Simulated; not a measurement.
**C₂H (doublet): PBE, BLYP, r2SCAN, B97M-V, PBE0, B3LYP, wB97M-V over vertical spin and charge gaps, def2-QZVPP**

Aim: run C₂H (doublet) with these functionals over vertical spin and charge gaps, and hold them against the top wave-function level at the same points.

Method: def2-QZVPP, all electrons in the functionals; program: unnamed code, Gaussian basis.

To be run: PBE, BLYP, r2SCAN, B97M-V, PBE0, B3LYP, wB97M-V, at charge 0, doublet; charge 0, quartet; charge 1, singlet; charge 1, triplet.

2 further runs of the same task are left out: 2 set aside as unsound or not needed.

### Step 1. The geometry

The geometry is a PBE0/def2-TZVP stationary point (not a proven minimum).

3 atoms, charge 0, spin multiplicity 2.

Atoms are counted from 1 here; the program's logs count them from 0.

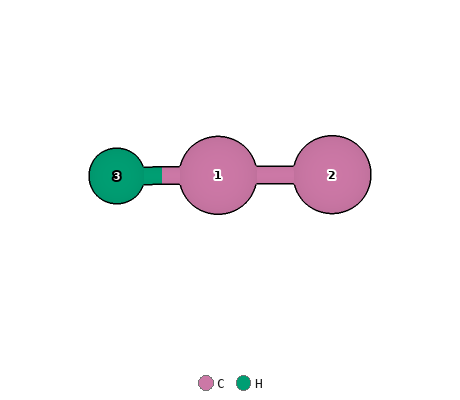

The geometry (carbon pink, hydrogen teal); atoms are numbered from 1 in the order of the file.

No dispersion term is added; B97M-V, wB97M-V hold VV10 nonlocal correlation. B3LYP takes the VWN-RPA correlation.

The geometry shown and the zero of energy belong to the point charge 0, doublet. The yardstick, UCCSD(T), and other wave-function levels (R restricted, U unrestricted, valence and pair active spaces) come from earlier runs.

### Step 2. PBE, charge 0, doublet

in.yaml

```yaml
crystal:
  periodic: [false, false, false]
  atoms:
    - {symbol: C, position_ang: [0.000000, 0.000000, 0.044733]}
    - {symbol: C, position_ang: [0.000000, 0.000000, -1.155483]}
    - {symbol: H, position_ang: [0.000000, 0.000000, 1.110750]}
basis:
  gaussian: {orbitals: "def2-QZVPP.json"}
magnetization: {spin_polarized: true, initial_magnetization: 1}
hamiltonian: {xc: {name: PBE}}
output: {orbitals: {seedname: orbitals}}
```

The run is started by

```console
dft run in.yaml --threads 1 --pin off --events-out ev --progress --plain --max-ram 2393MiB
```

The log of the run, shortened:

```text
Functional definition: PBE
  name "PBE"
  cite "Perdew, Burke & Ernzerhof, Phys. Rev. Lett. 77, 3865 (1996) doi:10.1103/PhysRevLett.77.3865"
  parent pbe
[...]
400 factors; their error is unknown
[...]
mean field -2082.70222446 eV, -76.5378950426 hartree, gradient 2.1e-5 eV, S^2 0.771459; 4 other end points of the search recorded, 0 dependent functions left out
reference -2082.70225646 eV, -76.5378962188 hartree; 7, 6 occupied and 137, 138 virtual orbitals, 400 factors
Total energy: -2082.70225646 eV, -76.5378962188 hartree
```

Wall time 4 s (1 thread of Arm Neoverse V2, shared host).

From the report: ⟨S²⟩ of the determinant 0.771 (pure doublet: 0.75).

### Step 3. PBE, charge 0, quartet

Changes to in.yaml since step 2:

```diff
@@ -8,3 +8,3 @@
   gaussian: {orbitals: "def2-QZVPP.json"}
-magnetization: {spin_polarized: true, initial_magnetization: 1}
+magnetization: {spin_polarized: true, initial_magnetization: 3}
 hamiltonian: {xc: {name: PBE}}
```

Same command.

The log of the run, shortened:

```text
Functional definition: PBE
  name "PBE"
  cite "Perdew, Burke & Ernzerhof, Phys. Rev. Lett. 77, 3865 (1996) doi:10.1103/PhysRevLett.77.3865"
  parent pbe
[...]
400 factors; their error is unknown
[...]
mean field -2077.20464108 eV, -76.3358625796 hartree, gradient 5.3e-5 eV, S^2 3.762012; 9 other end points of the search recorded, 0 dependent functions left out
reference -2077.20467397 eV, -76.3358637885 hartree; 8, 5 occupied and 136, 139 virtual orbitals, 400 factors
Total energy: -2077.20467397 eV, -76.3358637885 hartree
```

Run time: 9.5 s. Hardware: 1 thread of Arm Neoverse V2, shared host.

From the report: ⟨S²⟩ of the determinant 3.762 (pure quartet: 3.75).

From charge 0, doublet: +126.8 kcal/mol.

### Step 4. PBE, charge 1, singlet

Changes to in.yaml since step 3:

```diff
@@ -8,3 +8,4 @@
   gaussian: {orbitals: "def2-QZVPP.json"}
-magnetization: {spin_polarized: true, initial_magnetization: 3}
+total_charge: 1
+magnetization: {spin_polarized: true, initial_magnetization: 0}
 hamiltonian: {xc: {name: PBE}}
```

Launched as before.

The log of the run, shortened:

```text
Functional definition: PBE
  name "PBE"
  cite "Perdew, Burke & Ernzerhof, Phys. Rev. Lett. 77, 3865 (1996) doi:10.1103/PhysRevLett.77.3865"
  parent pbe
[...]
400 factors; their error is unknown
[...]
mean field -2070.55210145 eV, -76.0913862576 hartree, gradient 2.6e-5 eV, S^2 1.013187; 14 other end points of the search recorded, 0 dependent functions left out
reference -2070.55213142 eV, -76.0913873589 hartree; 6, 6 occupied and 138, 138 virtual orbitals, 400 factors
Total energy: -2070.55213142 eV, -76.0913873589 hartree
```

Wall time 15 s (1 thread of Arm Neoverse V2, shared host).

From the report: ⟨S²⟩ of the determinant 1.013 (pure singlet: 0.00). The determinant is far from a pure spin state, so its energy mixes those of several spin states (harmless only where they are near-degenerate, as at dissociation).

From charge 0, doublet: +280.2 kcal/mol.

### Step 5. PBE, charge 1, triplet

Changes to in.yaml since step 4:

```diff
@@ -9,3 +9,3 @@
 total_charge: 1
-magnetization: {spin_polarized: true, initial_magnetization: 0}
+magnetization: {spin_polarized: true, initial_magnetization: 2}
 hamiltonian: {xc: {name: PBE}}
```

Launched as before.

The log of the run, shortened:

```text
Functional definition: PBE
  name "PBE"
  cite "Perdew, Burke & Ernzerhof, Phys. Rev. Lett. 77, 3865 (1996) doi:10.1103/PhysRevLett.77.3865"
  parent pbe
[...]
400 factors; their error is unknown
[...]
mean field -2071.02589762 eV, -76.1087979456 hartree, gradient 3.9e-5 eV, S^2 2.011975; 6 other end points of the search recorded, 0 dependent functions left out
reference -2071.02592791 eV, -76.1087990589 hartree; 7, 5 occupied and 137, 139 virtual orbitals, 400 factors
Total energy: -2071.02592791 eV, -76.1087990589 hartree
```

Run time: 4.8 s. Hardware: 1 thread of Arm Neoverse V2, shared host.

From the report: ⟨S²⟩ of the determinant 2.012 (pure triplet: 2.00).

From charge 0, doublet: +269.3 kcal/mol.

### Step 6. BLYP, charge 0, doublet

in.yaml

```yaml
crystal:
  periodic: [false, false, false]
  atoms:
    - {symbol: C, position_ang: [0.000000, 0.000000, 0.044733]}
    - {symbol: C, position_ang: [0.000000, 0.000000, -1.155483]}
    - {symbol: H, position_ang: [0.000000, 0.000000, 1.110750]}
basis:
  gaussian: {orbitals: "def2-QZVPP.json"}
magnetization: {spin_polarized: true, initial_magnetization: 1}
hamiltonian: {xc: {name: BLYP}}
```

Same command.

The log of the run, shortened:

```text
Functional definition: BLYP
  name "BLYP"
  cite "Becke, Phys. Rev. A 38, 3098 (1988) doi:10.1103/PhysRevA.38.3098"
  cite "Lee, Yang & Parr, Phys. Rev. B 37, 785 (1988) doi:10.1103/PhysRevB.37.785"
[...]
400 factors; their error is unknown
[...]
mean field -2084.95255356 eV, -76.6205931116 hartree, gradient 5.4e-6 eV, S^2 0.764459; 4 other end points of the search recorded, 0 dependent functions left out
reference -2084.95279815 eV, -76.6206021004 hartree; 7, 6 occupied and 137, 138 virtual orbitals, 400 factors
Total energy: -2084.95279815 eV, -76.6206021004 hartree
```

It took 4.3 s on 1 thread of Arm Neoverse V2, shared host.

From the report: ⟨S²⟩ of the determinant 0.764 (pure doublet: 0.75).

### Step 7. BLYP, charge 0, quartet

Changes to in.yaml since step 6:

```diff
@@ -8,3 +8,3 @@
   gaussian: {orbitals: "def2-QZVPP.json"}
-magnetization: {spin_polarized: true, initial_magnetization: 1}
+magnetization: {spin_polarized: true, initial_magnetization: 3}
 hamiltonian: {xc: {name: BLYP}}
```

Same command.

The log of the run, shortened:

```text
Functional definition: BLYP
  name "BLYP"
  cite "Becke, Phys. Rev. A 38, 3098 (1988) doi:10.1103/PhysRevA.38.3098"
  cite "Lee, Yang & Parr, Phys. Rev. B 37, 785 (1988) doi:10.1103/PhysRevB.37.785"
[...]
400 factors; their error is unknown
[...]
mean field -2079.32743342 eV, -76.4138737593 hartree, gradient 3.5e-5 eV, S^2 3.757897; 9 other end points of the search recorded, 0 dependent functions left out
reference -2079.32767287 eV, -76.4138825591 hartree; 8, 5 occupied and 136, 139 virtual orbitals, 400 factors
Total energy: -2079.32767287 eV, -76.4138825591 hartree
```

Run time: 11 s. Hardware: 1 thread of Arm Neoverse V2, shared host.

From the report: ⟨S²⟩ of the determinant 3.758 (pure quartet: 3.75).

From charge 0, doublet: +129.7 kcal/mol.

### Step 8. BLYP, charge 1, singlet

Changes to in.yaml since step 7:

```diff
@@ -8,3 +8,4 @@
   gaussian: {orbitals: "def2-QZVPP.json"}
-magnetization: {spin_polarized: true, initial_magnetization: 3}
+total_charge: 1
+magnetization: {spin_polarized: true, initial_magnetization: 0}
 hamiltonian: {xc: {name: BLYP}}
```

Same command.

The log of the run, shortened:

```text
Functional definition: BLYP
  name "BLYP"
  cite "Becke, Phys. Rev. A 38, 3098 (1988) doi:10.1103/PhysRevA.38.3098"
  cite "Lee, Yang & Parr, Phys. Rev. B 37, 785 (1988) doi:10.1103/PhysRevB.37.785"
[...]
400 factors; their error is unknown
[...]
mean field -2072.96128025 eV, -76.1799219456 hartree, gradient 5.6e-6 eV, S^2 1.009989; 12 other end points of the search recorded, 0 dependent functions left out
reference -2072.96150576 eV, -76.1799302329 hartree; 6, 6 occupied and 138, 138 virtual orbitals, 400 factors
Total energy: -2072.96150576 eV, -76.1799302329 hartree
```

Run time: 19 s. Hardware: 1 thread of Arm Neoverse V2, shared host.

From the report: ⟨S²⟩ of the determinant 1.010 (pure singlet: 0.00). The determinant is far from a pure spin state, so its energy mixes those of several spin states (harmless only where they are near-degenerate, as at dissociation).

From charge 0, doublet: +276.5 kcal/mol.

### Step 9. BLYP, charge 1, triplet

Changes to in.yaml since step 8:

```diff
@@ -9,3 +9,3 @@
 total_charge: 1
-magnetization: {spin_polarized: true, initial_magnetization: 0}
+magnetization: {spin_polarized: true, initial_magnetization: 2}
 hamiltonian: {xc: {name: BLYP}}
```

Same command.

The log of the run, shortened:

```text
Functional definition: BLYP
  name "BLYP"
  cite "Becke, Phys. Rev. A 38, 3098 (1988) doi:10.1103/PhysRevA.38.3098"
  cite "Lee, Yang & Parr, Phys. Rev. B 37, 785 (1988) doi:10.1103/PhysRevB.37.785"
[...]
400 factors; their error is unknown
[...]
mean field -2073.36810763 eV, -76.1948725759 hartree, gradient 5.3e-6 eV, S^2 2.007879; 5 other end points of the search recorded, 0 dependent functions left out
reference -2073.36833268 eV, -76.1948808464 hartree; 7, 5 occupied and 137, 139 virtual orbitals, 400 factors
Total energy: -2073.36833268 eV, -76.1948808464 hartree
```

Run time: 5.5 s. Hardware: 1 thread of Arm Neoverse V2, shared host.

From the report: ⟨S²⟩ of the determinant 2.008 (pure triplet: 2.00).

From charge 0, doublet: +267.1 kcal/mol.

### Step 10. r2SCAN, charge 0, doublet

Changes to in.yaml since step 9:

```diff
@@ -8,4 +8,3 @@
   gaussian: {orbitals: "def2-QZVPP.json"}
-total_charge: 1
-magnetization: {spin_polarized: true, initial_magnetization: 2}
-hamiltonian: {xc: {name: BLYP}}
+magnetization: {spin_polarized: true, initial_magnetization: 1}
+hamiltonian: {xc: {name: r2SCAN}}
```

Launched as before.

The log of the run, shortened:

```text
Functional definition: r2SCAN
  name "r2SCAN"
  cite "Furness, Kaplan, Ning, Perdew & Sun, J. Phys. Chem. Lett. 11, 8208 (2020) doi:10.1021/acs.jpclett.0c02405"
  cite "Furness, Kaplan, Ning, Perdew & Sun, J. Phys. Chem. Lett. 11, 9248 (2020) doi:10.1021/acs.jpclett.0c03077"
  parent r2scan
[...]
400 factors; their error is unknown
[...]
mean field -2084.24525060 eV, -76.5946002074 hartree, gradient 1.4e-5 eV, S^2 0.799788; 1 other end points of the search recorded, 0 dependent functions left out
reference -2084.24526294 eV, -76.5946006607 hartree; 7, 6 occupied and 137, 138 virtual orbitals, 400 factors
Total energy: -2084.24526294 eV, -76.5946006607 hartree
```

Wall time 4.4 s (1 thread of Arm Neoverse V2, shared host).

From the report: ⟨S²⟩ of the determinant 0.800 (pure doublet: 0.75).

### Step 11. r2SCAN, charge 0, quartet

Changes to in.yaml since step 10:

```diff
@@ -8,3 +8,3 @@
   gaussian: {orbitals: "def2-QZVPP.json"}
-magnetization: {spin_polarized: true, initial_magnetization: 1}
+magnetization: {spin_polarized: true, initial_magnetization: 3}
 hamiltonian: {xc: {name: r2SCAN}}
```

The command is unchanged.

The log of the run, shortened:

```text
Functional definition: r2SCAN
  name "r2SCAN"
  cite "Furness, Kaplan, Ning, Perdew & Sun, J. Phys. Chem. Lett. 11, 8208 (2020) doi:10.1021/acs.jpclett.0c02405"
  cite "Furness, Kaplan, Ning, Perdew & Sun, J. Phys. Chem. Lett. 11, 9248 (2020) doi:10.1021/acs.jpclett.0c03077"
  parent r2scan
[...]
400 factors; their error is unknown
[...]
mean field -2079.06501452 eV, -76.4042300426 hartree, gradient 5.4e-5 eV, S^2 3.777060; 4 other end points of the search recorded, 0 dependent functions left out
reference -2079.06502714 eV, -76.4042305065 hartree; 8, 5 occupied and 136, 139 virtual orbitals, 400 factors
Total energy: -2079.06502714 eV, -76.4042305065 hartree
```

Wall time 12 s (1 thread of Arm Neoverse V2, shared host).

From the report: ⟨S²⟩ of the determinant 3.777 (pure quartet: 3.75).

From charge 0, doublet: +119.5 kcal/mol.

### Step 12. r2SCAN, charge 1, singlet

Changes to in.yaml since step 11:

```diff
@@ -8,3 +8,4 @@
   gaussian: {orbitals: "def2-QZVPP.json"}
-magnetization: {spin_polarized: true, initial_magnetization: 3}
+total_charge: 1
+magnetization: {spin_polarized: true, initial_magnetization: 0}
 hamiltonian: {xc: {name: r2SCAN}}
```

The command is unchanged.

The log of the run, shortened:

```text
Functional definition: r2SCAN
  name "r2SCAN"
  cite "Furness, Kaplan, Ning, Perdew & Sun, J. Phys. Chem. Lett. 11, 8208 (2020) doi:10.1021/acs.jpclett.0c02405"
  cite "Furness, Kaplan, Ning, Perdew & Sun, J. Phys. Chem. Lett. 11, 9248 (2020) doi:10.1021/acs.jpclett.0c03077"
  parent r2scan
[...]
400 factors; their error is unknown
[...]
mean field -2072.22866854 eV, -76.1529989616 hartree, gradient 1.6e-5 eV, S^2 1.028053; 12 other end points of the search recorded, 0 dependent functions left out
reference -2072.22867808 eV, -76.1529993123 hartree; 6, 6 occupied and 138, 138 virtual orbitals, 400 factors
Total energy: -2072.22867808 eV, -76.1529993123 hartree
```

It took 34 s on 1 thread of Arm Neoverse V2, shared host.

From the report: ⟨S²⟩ of the determinant 1.028 (pure singlet: 0.00). The determinant is far from a pure spin state, so its energy mixes those of several spin states (harmless only where they are near-degenerate, as at dissociation).

From charge 0, doublet: +277.1 kcal/mol.

### Step 13. r2SCAN, charge 1, triplet

Changes to in.yaml since step 12:

```diff
@@ -9,3 +9,3 @@
 total_charge: 1
-magnetization: {spin_polarized: true, initial_magnetization: 0}
+magnetization: {spin_polarized: true, initial_magnetization: 2}
 hamiltonian: {xc: {name: r2SCAN}}
```

Launched as before.

The log of the run, shortened:

```text
Functional definition: r2SCAN
  name "r2SCAN"
  cite "Furness, Kaplan, Ning, Perdew & Sun, J. Phys. Chem. Lett. 11, 8208 (2020) doi:10.1021/acs.jpclett.0c02405"
  cite "Furness, Kaplan, Ning, Perdew & Sun, J. Phys. Chem. Lett. 11, 9248 (2020) doi:10.1021/acs.jpclett.0c03077"
  parent r2scan
[...]
400 factors; their error is unknown
[...]
mean field -2072.77101135 eV, -76.1729296924 hartree, gradient 5.1e-5 eV, S^2 2.027215; 2 other end points of the search recorded, 0 dependent functions left out
reference -2072.77102093 eV, -76.1729300443 hartree; 7, 5 occupied and 137, 139 virtual orbitals, 400 factors
Total energy: -2072.77102093 eV, -76.1729300443 hartree
```

Run time: 6 s. Hardware: 1 thread of Arm Neoverse V2, shared host.

From the report: ⟨S²⟩ of the determinant 2.027 (pure triplet: 2.00).

From charge 0, doublet: +264.6 kcal/mol.

### Step 14. B97M-V, charge 0, doublet

Changes to in.yaml since step 13:

```diff
@@ -8,4 +8,3 @@
   gaussian: {orbitals: "def2-QZVPP.json"}
-total_charge: 1
-magnetization: {spin_polarized: true, initial_magnetization: 2}
-hamiltonian: {xc: {name: r2SCAN}}
+magnetization: {spin_polarized: true, initial_magnetization: 1}
+hamiltonian: {xc: {name: B97M-V}}
```

The command is unchanged.

The log of the run, shortened:

```text
Functional definition: B97M-V
  name "B97M-V"
  cite "Mardirossian & Head-Gordon, J. Chem. Phys. 142, 074111 (2015) doi:10.1063/1.4907719"
  cite "Becke, J. Chem. Phys. 107, 8554 (1997) doi:10.1063/1.475007"
  cite "Vydrov & Van Voorhis, J. Chem. Phys. 133, 244103 (2010) doi:10.1063/1.3521275"
  # Of w^i u^j: cxij and so on, Table III.
[...]
  gx(w, u) = cx00 + cx01*u + cx02*u^2 + (cx10 + cx11*u)*w
[...]
  gos(w, u) = cos00 + cos01*u + cos03*u^3 + cos10*w + cos32*w^3*u^2
[...]
      + integral(e_c_pw_mod_opposite_spin*gos(b97_w_opposite, b97_u_opposite)) + vv10(b, c)
400 factors; their error is unknown
[...]
mean field -2085.47586870 eV, -76.6398245885 hartree, gradient 3.5e-6 eV, S^2 0.789044; 4 other end points of the search recorded, 0 dependent functions left out
reference -2085.47591530 eV, -76.6398263008 hartree; 7, 6 occupied and 137, 138 virtual orbitals, 400 factors
Total energy: -2085.47591530 eV, -76.6398263008 hartree
```

Wall time 14 s (1 thread of Arm Neoverse V2, shared host).

From the report: ⟨S²⟩ of the determinant 0.789 (pure doublet: 0.75).

### Step 15. B97M-V, charge 0, quartet

Changes to in.yaml since step 14:

```diff
@@ -8,3 +8,3 @@
   gaussian: {orbitals: "def2-QZVPP.json"}
-magnetization: {spin_polarized: true, initial_magnetization: 1}
+magnetization: {spin_polarized: true, initial_magnetization: 3}
 hamiltonian: {xc: {name: B97M-V}}
```

The command is unchanged.

The log of the run, shortened:

```text
Functional definition: B97M-V
  name "B97M-V"
  cite "Mardirossian & Head-Gordon, J. Chem. Phys. 142, 074111 (2015) doi:10.1063/1.4907719"
  cite "Becke, J. Chem. Phys. 107, 8554 (1997) doi:10.1063/1.475007"
  cite "Vydrov & Van Voorhis, J. Chem. Phys. 133, 244103 (2010) doi:10.1063/1.3521275"
  # Of w^i u^j: cxij and so on, Table III.
[...]
  gx(w, u) = cx00 + cx01*u + cx02*u^2 + (cx10 + cx11*u)*w
[...]
  gos(w, u) = cos00 + cos01*u + cos03*u^3 + cos10*w + cos32*w^3*u^2
[...]
      + integral(e_c_pw_mod_opposite_spin*gos(b97_w_opposite, b97_u_opposite)) + vv10(b, c)
400 factors; their error is unknown
[...]
mean field -2080.02999716 eV, -76.4396925008 hartree, gradient 1.3e-5 eV, S^2 3.771812; 9 other end points of the search recorded, 0 dependent functions left out
reference -2080.03004668 eV, -76.4396943204 hartree; 8, 5 occupied and 136, 139 virtual orbitals, 400 factors
Total energy: -2080.03004668 eV, -76.4396943204 hartree
```

Run time: 40 s. Hardware: 1 thread of Arm Neoverse V2, shared host; peak memory 0.28 GiB.

From the report: ⟨S²⟩ of the determinant 3.772 (pure quartet: 3.75).

From charge 0, doublet: +125.6 kcal/mol.

### Step 16. B97M-V, charge 1, singlet

Changes to in.yaml since step 15:

```diff
@@ -8,3 +8,4 @@
   gaussian: {orbitals: "def2-QZVPP.json"}
-magnetization: {spin_polarized: true, initial_magnetization: 3}
+total_charge: 1
+magnetization: {spin_polarized: true, initial_magnetization: 0}
 hamiltonian: {xc: {name: B97M-V}}
```

Launched as before.

The log of the run, shortened:

```text
Functional definition: B97M-V
  name "B97M-V"
  cite "Mardirossian & Head-Gordon, J. Chem. Phys. 142, 074111 (2015) doi:10.1063/1.4907719"
  cite "Becke, J. Chem. Phys. 107, 8554 (1997) doi:10.1063/1.475007"
  cite "Vydrov & Van Voorhis, J. Chem. Phys. 133, 244103 (2010) doi:10.1063/1.3521275"
  # Of w^i u^j: cxij and so on, Table III.
[...]
  gx(w, u) = cx00 + cx01*u + cx02*u^2 + (cx10 + cx11*u)*w
[...]
  gos(w, u) = cos00 + cos01*u + cos03*u^3 + cos10*w + cos32*w^3*u^2
[...]
      + integral(e_c_pw_mod_opposite_spin*gos(b97_w_opposite, b97_u_opposite)) + vv10(b, c)
400 factors; their error is unknown
[...]
mean field -2073.42864780 eV, -76.1970973862 hartree, gradient 2.5e-5 eV, S^2 1.021337; 14 other end points of the search recorded, 0 dependent functions left out
reference -2073.42869188 eV, -76.1970990062 hartree; 6, 6 occupied and 138, 138 virtual orbitals, 400 factors
Total energy: -2073.42869188 eV, -76.1970990062 hartree
```

Wall time 62 s (1 thread of Arm Neoverse V2, shared host); peak memory 0.28 GiB.

From the report: ⟨S²⟩ of the determinant 1.021 (pure singlet: 0.00). The determinant is far from a pure spin state, so its energy mixes those of several spin states (harmless only where they are near-degenerate, as at dissociation).

From charge 0, doublet: +277.8 kcal/mol.

### Step 17. B97M-V, charge 1, triplet

Changes to in.yaml since step 16:

```diff
@@ -9,3 +9,3 @@
 total_charge: 1
-magnetization: {spin_polarized: true, initial_magnetization: 0}
+magnetization: {spin_polarized: true, initial_magnetization: 2}
 hamiltonian: {xc: {name: B97M-V}}
```

The command is unchanged.

The log of the run, shortened:

```text
Functional definition: B97M-V
  name "B97M-V"
  cite "Mardirossian & Head-Gordon, J. Chem. Phys. 142, 074111 (2015) doi:10.1063/1.4907719"
  cite "Becke, J. Chem. Phys. 107, 8554 (1997) doi:10.1063/1.475007"
  cite "Vydrov & Van Voorhis, J. Chem. Phys. 133, 244103 (2010) doi:10.1063/1.3521275"
  # Of w^i u^j: cxij and so on, Table III.
[...]
  gx(w, u) = cx00 + cx01*u + cx02*u^2 + (cx10 + cx11*u)*w
[...]
  gos(w, u) = cos00 + cos01*u + cos03*u^3 + cos10*w + cos32*w^3*u^2
[...]
      + integral(e_c_pw_mod_opposite_spin*gos(b97_w_opposite, b97_u_opposite)) + vv10(b, c)
400 factors; their error is unknown
[...]
mean field -2074.03263246 eV, -76.2192934130 hartree, gradient 9.4e-6 eV, S^2 2.021776; 4 other end points of the search recorded, 0 dependent functions left out
reference -2074.03267688 eV, -76.2192950454 hartree; 7, 5 occupied and 137, 139 virtual orbitals, 400 factors
Total energy: -2074.03267688 eV, -76.2192950454 hartree
```

Wall time 24 s (1 thread of Arm Neoverse V2, shared host); peak memory 0.25 GiB.

From the report: ⟨S²⟩ of the determinant 2.022 (pure triplet: 2.00).

From charge 0, doublet: +263.9 kcal/mol.

### Step 18. PBE0, charge 0, doublet

Changes to in.yaml since step 17:

```diff
@@ -8,4 +8,4 @@
   gaussian: {orbitals: "def2-QZVPP.json"}
-total_charge: 1
-magnetization: {spin_polarized: true, initial_magnetization: 2}
-hamiltonian: {xc: {name: B97M-V}}
+magnetization: {spin_polarized: true, initial_magnetization: 1}
+hamiltonian: {xc: {name: PBE0}}
+output: {orbitals: {seedname: orbitals}}
```

Same command.

The log of the run, shortened:

```text
Functional definition: PBE0
  name "PBE0"
  cite "Adamo & Barone, J. Chem. Phys. 110, 6158 (1999) doi:10.1063/1.478522"
  cite "Perdew, Burke & Ernzerhof, Phys. Rev. Lett. 77, 3865 (1996) doi:10.1103/PhysRevLett.77.3865"
  parent pbe
[...]
400 factors; their error is unknown
[...]
mean field -2082.78263829 eV, -76.5408501962 hartree, gradient 3.9e-5 eV, S^2 0.786141; 1 other end points of the search recorded, 0 dependent functions left out
reference -2082.78266232 eV, -76.5408510794 hartree; 7, 6 occupied and 137, 138 virtual orbitals, 400 factors
Total energy: -2082.78266232 eV, -76.5408510794 hartree
```

Wall time 2.3 s (1 thread of Arm Neoverse V2, shared host).

From the report: ⟨S²⟩ of the determinant 0.786 (pure doublet: 0.75).

(Part 1 of 2 ends here.)
